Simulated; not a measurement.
## CdF2: single-point calculation

System: CdF2 (Fm-3m, 3 atoms in the cell).
Method: DFT PBEsol, scalar-relativistic, plane waves, PAW, no spin polarisation.

The structure derives from an entry of the Crystallography Open Database.

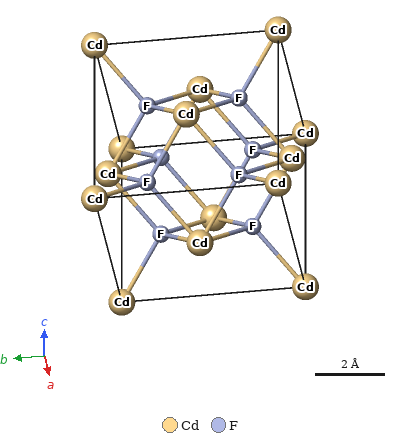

*The input geometry (ball-and-stick view of the cell 4 times as large as that of the calculation, set on its symmetry axes, seen at an oblique angle). An atom can appear more than once, as a periodic image.*

Near neighbours in the periodic cell (some may lie outside the picture): Cd has 8 F at 2.33 Å; F has 4 Cd at 2.33 Å.

## Input
```yaml
crystal:
  lattice:
    - [0.0, -2.694, -2.694]
    - [2.694, 0.0, -2.694]
    - [2.694, -2.694, 0.0]
  atoms:
    - { symbol: Cd, position: [0.0, 0.0, 0.0] }
    - { symbol: F, position: [0.25, 0.25, 0.25] }
    - { symbol: F, position: [0.75, 0.75, 0.75] }
basis:
  ecutwfc: 420
kpoints:
  mp_grid: { grid: [6, 6, 6] }
hamiltonian:
  xc: pbesol
scf:
  occupations: { method: gaussian, width: 0.1 }
output:
  forces: true
  stress: true
  eigenvalues: true
```

Hardware: 4 threads of Intel Xeon (Granite Rapids), 32 GiB of memory available, shared host.

Launch command:
```bash
dft run input.yaml --threads 4 --pin off --max-ram 10240MiB --backend cpu --events-out ev --progress --plain --runs-dir out
```

## Log
```
Engine: dft, x86_64-unknown-linux-gnu
Pseudopotentials: kind: paw
Pseudopotential: Cd, paw, valence charge 20, recommended cutoff 420 eV (normal), Cd.paw
Pseudopotential: F, paw, valence charge 7, recommended cutoff 420 eV (normal), F.paw
Functional definition: PBEsol
  exchange = pbesol_x
  correlation = pbesol_c
Crystal: 3 atoms, lattice volume = 39.104 Å³
Basis set: ecut = 420 eV, 749 PW (Γ), exchange–correlation on 54×54×54 points (8 copies of the dense FFT grid, shifted against one another)
Bands: 21, of which v1, the nominal top of the filled ones, is band 17 counted from 1 (16 counted from 0)
Symmetry: 48 space group operations
Space group: Fm-3m (ITA 225), of the structure as read, at distance tolerance 3.4e-5 Å
k-points: 16 of 216
Non-local potential: Cd, projectors of the file, l = 0: 3, l = 1: 2, l = 2: 2, l = 3: 1
Non-local potential: F, projectors of the file, l = 0: 2, l = 1: 2, l = 2: 1
PAW form: soft (Blöchl's): semilocal exchange-correlation on the pseudo side does not see the compensation charge
PAW frozen core: Cd, regenerated for the run's functional, and the local potential with it (the file was generated under x = pbe(κ = 0.804, μ = 0.2195149727645171), c = pbe(β = 0.06672455060314922))
PAW frozen core: F, regenerated for the run's functional, and the local potential with it (the file was generated under x = pbe(κ = 0.804, μ = 0.2195149727645171), c = pbe(β = 0.06672455060314922))
PAW one-centre angular grid: Cd, 590 points (default); XC on 64 Gauss nodes
PAW one-centre angular grid: F, 110 points (default); XC on 64 Gauss nodes
Initial density: superposition of atomic densities (neutral atoms: chi_scale 0, normalization atom), corrected by the library's trained network
Initial wavefunctions: pseudopotential atomic-orbital guess
Functional: x = pbesol(κ = 0.804, μ = 0.12345679012345678), c = pbesol(β = 0.046)
SCF iter   1: F=—  HF=-9785.883637 eV  |F-HF|=—  |Δ(HF+E_count)|=         —  Δρ=1.67e-2  dr2=7.01e-2  ethr=1.77e-3  ⟨swp⟩=5.2  Hψ=1319  notcnv=0
preconditioner: auto → none  [insulator: Δε(μ)=2.767 eV  Ē_g=16.307 eV  σ=0.100 eV  W_gap=1.00  n_scr=14 (ndim 8)  ℏωp=30.3 eV  f_vac=0.125  D(μ)=0.00/eV (n_scr^D=0)  ε∞_Penn≈4.4]
SCF iter   2: F=—  HF=-9785.868109 eV  |F-HF|=—  |Δ(HF+E_count)|=   1.55e-2  Δρ=8.21e-3  dr2=1.50e-2  ethr=2.06e-4  ⟨swp⟩=2.0  Hψ=733  notcnv=0
SCF iter   3: F=—  HF=-9785.863603 eV  |F-HF|=—  |Δ(HF+E_count)|=   4.51e-3  Δρ=8.48e-4  dr2=1.52e-4  ethr=4.42e-5  ⟨swp⟩=2.0  Hψ=583  notcnv=0
SCF iter   4: F=—  HF=-9785.863617 eV  |F-HF|=—  |Δ(HF+E_count)|=   1.38e-5  Δρ=3.91e-4  dr2=2.14e-5  ethr=4.46e-7  ⟨swp⟩=2.2  Hψ=468  notcnv=0
SCF iter   5: F=—  HF=-9785.863669 eV  |F-HF|=—  |Δ(HF+E_count)|=   5.17e-5  Δρ=1.32e-5  dr2=2.44e-8  ethr=6.29e-8  ⟨swp⟩=2.6  Hψ=595  notcnv=0
SCF iter   6: F=-9785.863669 eV  HF=-9785.863669 eV  |F-HF|=4.24e-9  |Δ(HF+E_count)|=   8.04e-8  Δρ=2.92e-6  dr2=9.46e-10  ethr=7.17e-11  ⟨swp⟩=2.0  Hψ=1127  notcnv=0
SCF 1 converged in 6 iterations: F = -9785.863669 eV  dr2 = 9.46e-10
  greatest PAW one-centre occupation: 1.000 electrons in one spin orbital (limit 2), on the Cd atom at site 0 (counted from 0), in its partial waves of l = 1
SCF converged after 6 iterations
Free energy (F): -9785.863669 eV
Harris-Foulkes:  -9785.863669 eV  (|F-HF|=4.24e-9)
Internal energy: -9785.863669 eV  (E = F + TS)
E sigma→0 (E₀):  -9785.863669 eV
Fermi energy:    7.773583 eV
--- Per-component energies (eV) ---
  E_band       = -483.990571
  E_kinetic    = 916.736427
  E_local      = -4232.803631  (includes V_loc(G=0)·N_el)
  E_nonlocal   = 187.988011
  E_hartree    = 1871.248859
  E_xc         = -331.077374
  E_vxc        = -421.719196  (∫ρ·V_xc dr)
  E_paw        = -4404.530240  (= ΣΔE_a)
  E_vpaw       = -676.693630  (= ΣTr[D̂ρ^β])
  E_aug_tail   = 0.004067  (compensation charges beyond the density's cutoff)
  E_ewald      = -3793.856633
  E_core_change = 0.426845  (= ΣΔE_core)
  E_smearing   = -0.000000  (= −TS)
  E_closure    = 0.000000  (closes the sum)
  Σ components = -9785.863669   (vs F -9785.863669, Δ=0.00e0)
--- Forces (eV/Å), atoms counted from 1 ---
  atom   1  Cd    -0.00000000    -0.00000000     0.00000000
  atom   2  F      0.00000000     0.00000000     0.00000000
  atom   3  F      0.00000000    -0.00000000    -0.00000000
  max |Σ_I F_I| component: 2.54e-17 eV/Å
--- Stress (GPa, compression-positive) ---
       -0.246786      -0.000000      -0.000000
        0.000000      -0.246786      -0.000000
       -0.000000      -0.000000      -0.246786
  P = ⅓ Tr σ = -0.2468 GPa (-2.468 kbar)
--- Band table (eV; the first three rows and the last of 16) ---
  k-point 0: bands = ["-91.9443", "-53.0799", "-53.0799", "-53.0799", "-14.3999", "-13.2701", "0.6891", "0.6891", "0.6891", "1.9387", "1.9387", "5.3121", "5.3121", "5.3121", "5.8228", "5.8228", "5.8228", "9.2472", "18.8146", "18.8146", "18.8146"]
  k-point 1: bands = ["-91.9443", "-53.0805", "-53.0800", "-53.0800", "-14.3109", "-13.3487", "0.7910", "0.7910", "0.9820", "1.9102", "1.9102", "4.5739", "5.1300", "5.1300", "5.5706", "5.8394", "5.8394", "10.2307", "17.7099", "19.2172", "19.2172"]
  k-point 2: bands = ["-91.9442", "-53.0818", "-53.0802", "-53.0802", "-14.0866", "-13.5474", "0.9734", "0.9734", "1.6957", "1.9312", "1.9312", "3.7049", "4.6856", "4.6933", "4.6933", "5.8918", "5.8918", "12.1229", "16.2187", "20.1174", "20.1174"]
  k-point 15: bands = ["-91.9442", "-53.0820", "-53.0812", "-53.0808", "-13.8524", "-13.7179", "1.1236", "1.6772", "1.7374", "1.8011", "1.9604", "2.8449", "3.6481", "4.0725", "5.4595", "5.7141", "6.2916", "14.2646", "16.8149", "17.6853", "18.9715"]
```

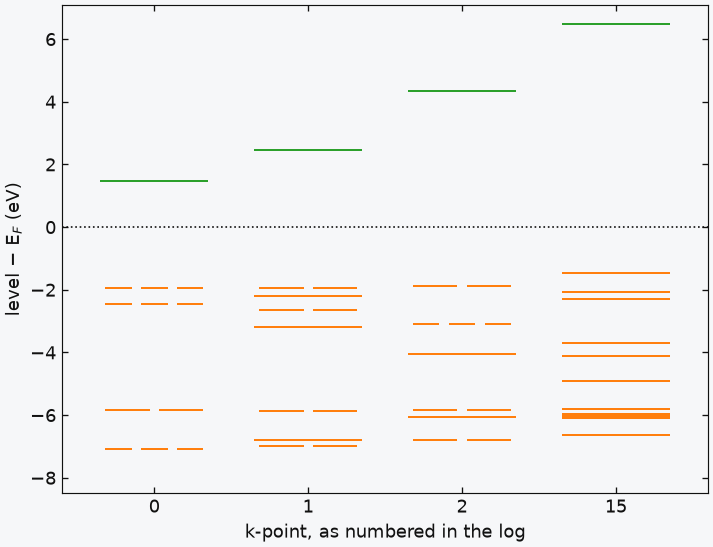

*Kohn–Sham levels near the Fermi level (dotted) at the few k-points that the log prints; levels within 0.02 eV of each other stand side by side.*

Among these points the highest filled and lowest empty levels are 2.96 eV apart, which is the gap on the mesh.

## Summary

| quantity | value |
| --- | --- |
| outcome | converged |
| space group (tolerance 0.01 Å) | Fm-3m (225) |
| electrons treated | 34 |
| free energy | −9785.8637 eV |
| Fermi energy | 7.774 eV |
| gap on the k-point mesh | 2.96 eV |
| pressure | −0.25 GPa |
| largest force (length of the vector) | under 0.001 eV/Å |
| peak memory | 0.34 GiB |
